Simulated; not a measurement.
# Single-point calculation of SnBi3

System: SnBi3 (Fm-3m, 4 atoms in the cell).
Method: DFT r2SCAN, scalar-relativistic, plane waves, PAW, no spin polarisation.

The structure derives from a Materials Project entry. Figures and captions count atoms from 1; the log counts them from 0 in places.

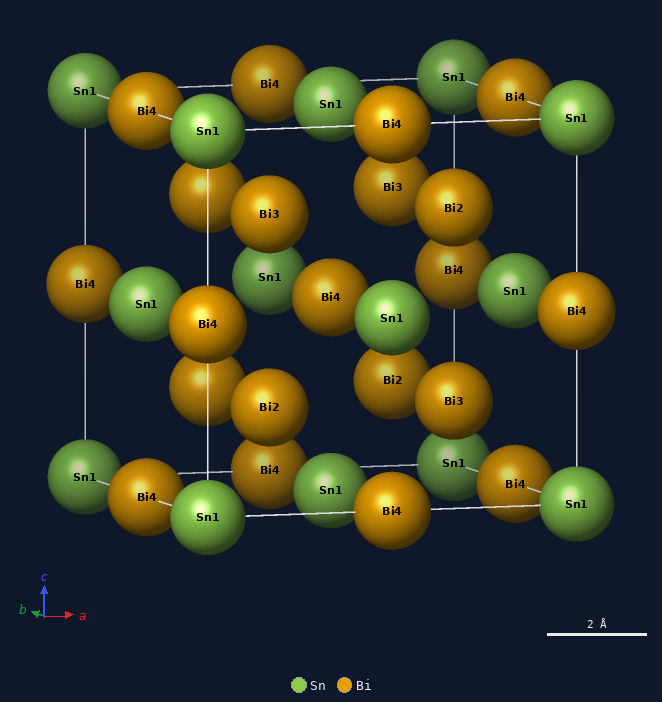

*The structure as given in the input (spheres-only view of the cell 4 times as large as that of the calculation, set on its symmetry axes, seen at an oblique angle; atoms are numbered from 1 in the order of the input). An atom can appear more than once, as a periodic image.*

**The input**
```yaml
crystal:
  lattice:
    - [0.0, 3.952493, 3.952493]
    - [3.952493, 0.0, 3.952493]
    - [3.952493, 3.952493, 0.0]
  atoms:
    - { symbol: Sn, position: [0.0, 0.0, 0.0] }
    - { symbol: Bi, position: [0.25, 0.25, 0.25] }
    - { symbol: Bi, position: [0.75, 0.75, 0.75] }
    - { symbol: Bi, position: [0.5, 0.5, 0.5] }
basis:
  ecutwfc: 500
kpoints:
  mp_grid: { grid: [4, 4, 4] }
hamiltonian:
  xc: r2scan
scf:
  occupations: { method: gaussian, width: 0.1 }
output:
  forces: true
  stress: true
  eigenvalues: true
```

Command:
```bash
dft run input.yaml --threads 1 --pin off --max-ram 2560MiB --backend cpu --events-out ev --progress --plain --runs-dir out
```

**What the program printed**
```
Engine: dft, x86_64-unknown-linux-gnu
Pseudopotentials: kind: paw
Pseudopotential: Sn, paw, valence charge 14, recommended cutoff 500 eV (meta_gga), Sn.paw
Pseudopotential: Bi, paw, valence charge 15, recommended cutoff 500 eV (meta_gga), Bi.paw
Functional definition: r2SCAN
  parameter k0 = 0.174
  parameter k1 = 0.065
  parameter a1 = 4.9479
  exchange = r2scan_x(k0 = k0, k1 = k1, a1 = a1)
  correlation = r2scan_c
Crystal: 4 atoms, lattice volume = 123.493 Å³
Basis set: ecut = 500 eV, 3119 PW (Γ), exchange–correlation on 180×180×180 points (64 copies of the dense FFT grid, shifted against one another)
Bands: 36, of which v1, the nominal top of the filled ones, is band 30 counted from 1 (29 counted from 0)
Symmetry: 48 space group operations
Space group: Fm-3m (ITA 225), of the structure as read, at distance tolerance 5.0e-5 Å
k-points: 8 of 64
Non-local potential: Sn, projectors of the file, l = 0: 2, l = 1: 2, l = 2: 2, l = 3: 2
Non-local potential: Bi, projectors of the file, l = 0: 2, l = 1: 2, l = 2: 2, l = 3: 2
PAW form: soft (Blöchl's): semilocal exchange-correlation on the pseudo side does not see the compensation charge
PAW frozen core: Sn, regenerated for the run's functional (the file was generated under x = pbe(κ = 0.804, μ = 0.2195149727645171), c = pbe(β = 0.06672455060314922))
PAW frozen core: Bi, regenerated for the run's functional (the file was generated under x = pbe(κ = 0.804, μ = 0.2195149727645171), c = pbe(β = 0.06672455060314922))
PAW one-centre angular grid: Sn, 590 points (default); XC on 249 of its mesh's 2787 points in the sphere
PAW one-centre angular grid: Bi, 590 points (default); XC on 160 Gauss nodes
Initial density: superposition of atomic densities (neutral atoms: chi_scale 0, normalization atom), corrected by the library's trained network
Initial wavefunctions: pseudopotential atomic-orbital guess
Functional: x = r2scan, c = r2scan; τ floored in thin density (d = 2e-4 eV/Å³)
SCF iter   1: F=—  HF=-43270.503168 eV  |F-HF|=—  |Δ(HF+E_count)|=         —  Δρ=3.55e-3  dr2=9.99e-3  dr2_τ=6.96e-4  ethr=1.77e-3  ⟨swp⟩=8.2  Hψ=1213  notcnv=0
preconditioner: auto → Kerker (q_TF=auto, 2.412 Å⁻¹)  [metal: Δε(μ)=0.065 eV  Ē_g=20.222 eV  σ=0.100 eV  W_gap=0.35  n_scr=26 (ndim 8)  ℏωp=25.7 eV  f_vac=0.000  D(μ)=10.28/eV (n_scr^D=112)]
SCF iter   2: F=—  HF=-43270.525880 eV  |F-HF|=—  |Δ(HF+E_count)|=   2.27e-2  Δρ=1.92e-3  dr2=3.48e-3  dr2_τ=1.34e-4  ethr=1.69e-5  ⟨swp⟩=3.0  Hψ=642  notcnv=0  defer=1
SCF iter   3: F=—  HF=-43270.528495 eV  |F-HF|=—  |Δ(HF+E_count)|=   2.61e-3  Δρ=4.82e-4  dr2=3.26e-4  dr2_τ=7.81e-6  ethr=5.90e-6  ⟨swp⟩=3.0  Hψ=528  notcnv=0  defer=1
SCF iter   4: F=—  HF=-43270.528845 eV  |F-HF|=—  |Δ(HF+E_count)|=   3.50e-4  Δρ=1.81e-4  dr2=4.37e-5  dr2_τ=5.91e-7  ethr=5.52e-7  ⟨swp⟩=3.0  Hψ=528  notcnv=0  defer=1
SCF iter   5: F=—  HF=-43270.528927 eV  |F-HF|=—  |Δ(HF+E_count)|=   8.12e-5  Δρ=5.68e-5  dr2=4.03e-6  dr2_τ=4.94e-8  ethr=7.41e-8  ⟨swp⟩=2.0  Hψ=357  notcnv=0  defer=1
SCF iter   6: F=—  HF=-43270.528934 eV  |F-HF|=—  |Δ(HF+E_count)|=   7.51e-6  Δρ=8.88e-6  dr2=1.08e-7  dr2_τ=5.99e-9  ethr=6.83e-9  ⟨swp⟩=3.0  Hψ=532  notcnv=0  defer=1
SCF iter   7: F=-43270.528934 eV  HF=-43270.528934 eV  |F-HF|=1.34e-8  |Δ(HF+E_count)|=   9.66e-8  Δρ=3.52e-6  dr2=2.25e-8  dr2_τ=2.20e-10  ethr=1.69e-10  ⟨swp⟩=9.4  Hψ=1259  notcnv=0
SCF 1 converged in 7 iterations: F = -43270.528934 eV  dr2 = 2.25e-8
  greatest PAW one-centre occupation: 0.991 electrons in one spin orbital (limit 2), on the Sn atom at site 0 (counted from 0), in its partial waves of l = 2
```

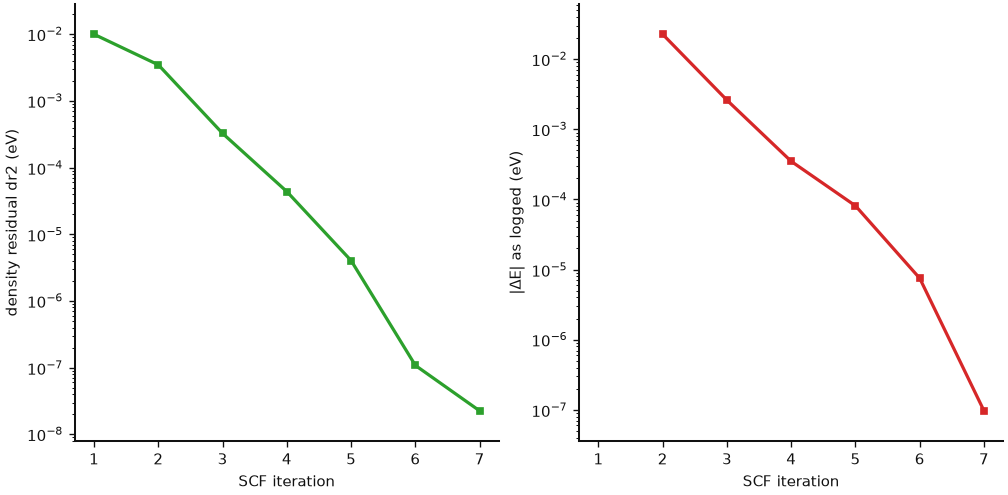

*Convergence of the self-consistent field: density residual dr2 and size of the energy change against the SCF iteration.*

The residual falls at every step.

```
SCF converged after 7 iterations
Free energy (F): -43270.528934 eV
Harris-Foulkes:  -43270.528934 eV  (|F-HF|=1.34e-8)
Internal energy: -43270.476251 eV  (E = F + TS)
E sigma→0 (E₀):  -43270.502592 eV
Entropy (-TS):   -0.052684 eV (-13.171 meV/atom)
Fermi energy:    10.857383 eV
--- Per-component energies (eV) ---
  E_band       = -387.219189
  E_kinetic    = 1087.539552
  E_local      = -5097.651022  (includes V_loc(G=0)·N_el)
  E_nonlocal   = 1650.406385
  E_hartree    = 1877.057355
  E_xc         = -796.247230
  E_vxc        = -572.808395  (∫ρ·V_xc dr)
  E_paw        = -36223.369425  (= ΣΔE_a)
  E_vpaw       = -1248.179707  (= ΣTr[D̂ρ^β])
  E_aug_tail   = -0.000748  (compensation charges beyond the density's cutoff)
  E_vtau       = 39.362617  (kinetic-family band-sum trace: ∫τ·v_τ [+ j·A + Jᵃ·Aᵃ] dr)
  E_ewald      = -5771.573079
  E_core_change = 3.361961  (= ΣΔE_core)
  E_smearing   = -0.052684  (= −TS)
  E_closure    = -0.000000  (closes the sum)
  Σ components = -43270.528934   (vs F -43270.528934, Δ=0.00e0)
--- Forces (eV/Å), atoms counted from 1 ---
  atom   1  Sn    -0.00000000     0.00000000     0.00000000
  atom   2  Bi    -0.00000000    -0.00000000    -0.00000000
  atom   3  Bi     0.00000000    -0.00000000    -0.00000000
  atom   4  Bi     0.00000000    -0.00000000     0.00000000
  max |Σ_I F_I| component: 1.19e-17 eV/Å
--- Stress (GPa, compression-positive) ---
       -0.656860      -0.000000       0.000000
       -0.000000      -0.656860       0.000000
        0.000000       0.000000      -0.656860
  P = ⅓ Tr σ = -0.6569 GPa (-6.569 kbar)
--- Band table (eV; the first three rows and the last of 8) ---
  k-point 0: bands = ["-12.7104", "-12.7104", "-12.7104", "-12.6984", "-12.6984", "-12.6155", "-12.6155", "-12.6155", "-12.5840", "-12.5840", "-12.5581", "-12.5581", "-12.5415", "-12.5415", "-12.5415", "-11.2045", "-11.2045", "-11.2045", "-11.1983", "-11.1983", "-2.5604", "0.9000", "1.8095", "5.5488", "8.7342", "8.7342", "8.7342", "8.9304", "8.9304", "8.9304", "9.7079", "9.7079", "9.7079", "15.1520", "15.1520", "16.9863"]
  k-point 1: bands = ["-12.7194", "-12.7194", "-12.7105", "-12.6851", "-12.6851", "-12.6098", "-12.6098", "-12.5990", "-12.5869", "-12.5869", "-12.5692", "-12.5692", "-12.5588", "-12.5364", "-12.5364", "-11.2058", "-11.2037", "-11.2037", "-11.1990", "-11.1990", "-2.1397", "0.5187", "1.3802", "4.7292", "7.8869", "7.9571", "7.9571", "8.8673", "8.8673", "10.8239", "10.8239", "11.3126", "12.6668", "13.8845", "15.9874", "15.9874"]
  k-point 2: bands = ["-12.7278", "-12.7278", "-12.7021", "-12.6683", "-12.6683", "-12.6042", "-12.6042", "-12.6030", "-12.5934", "-12.5934", "-12.5794", "-12.5794", "-12.5643", "-12.5327", "-12.5327", "-11.2070", "-11.2032", "-11.2032", "-11.1994", "-11.1994", "-1.2503", "-0.5147", "1.1156", "4.0793", "7.8157", "7.8157", "8.2932", "8.2932", "9.9656", "10.1049", "13.0775", "13.0775", "13.6292", "13.6292", "14.4149", "15.0359"]
  k-point 7: bands = ["-12.7320", "-12.7140", "-12.7140", "-12.6719", "-12.6612", "-12.6113", "-12.6113", "-12.6045", "-12.5965", "-12.5925", "-12.5746", "-12.5746", "-12.5510", "-12.5510", "-12.5203", "-11.2051", "-11.2051", "-11.2011", "-11.2002", "-11.2001", "-0.2925", "-0.2234", "-0.2234", "3.1117", "7.7841", "7.7841", "7.9887", "8.2696", "12.3402", "12.3743", "12.8253", "12.8253", "14.0976", "14.0976", "14.1368", "14.2940"]
```

**Key numbers**

```tsv
quantity	value
outcome	converged
space group (tolerance 0.01 Å)	Fm-3m (225)
electrons treated	59
free energy	−43270.5289 eV
Fermi energy	10.857 eV
gap on the k-point mesh	none (metallic)
pressure	−0.66 GPa
largest force (length of the vector)	under 0.001 eV/Å
hardware	1 thread of Intel Xeon @ 2.50GHz (Skylake/Cascade Lake), 192 GiB of memory available, shared host
wall time	10 s
peak memory	0.83 GiB
```

**Notes**

Spin–orbit coupling is left out, which matters for Bi.
